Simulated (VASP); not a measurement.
# The band structure of AgI

AgI in the cubic space group Fm3̄m, a = 6.169 Å. The bands below were computed with LDA and spin–orbit coupling in VASP (8 × 8 × 8 k-points). Zero is the top of the valence band.

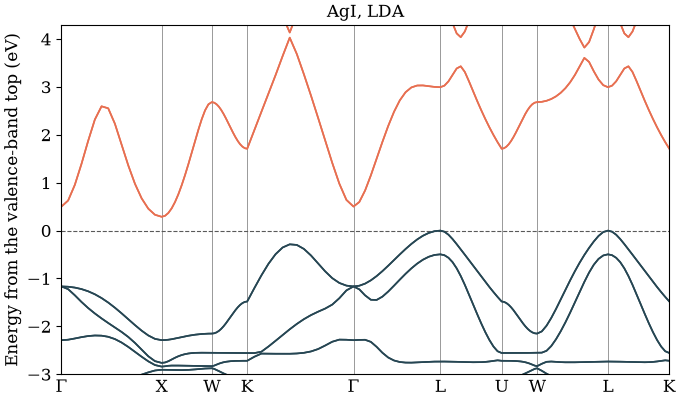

## Questions

1. Where on the path is the highest filled state?
2. Where is the bottom of the conduction band?
3. Is the gap on this path direct, and how large is it?

## Answers

1. At L.
2. At X.
3. Indirect, 0.29 eV; the smallest vertical gap is 1.67 eV.

LDA as a rule gives too small a gap, so the measured one is probably larger. Whether AgI takes this structure at room conditions isn't tested here.

Measured cost: 34 s on 4 MPI ranks of Intel Xeon 6975P-C (Granite Rapids), shared host (VASP, SCF and bands, LDA, spin-orbit, AgI, 2 atoms, k-mesh 8×8×8, cutoff 400 eV).
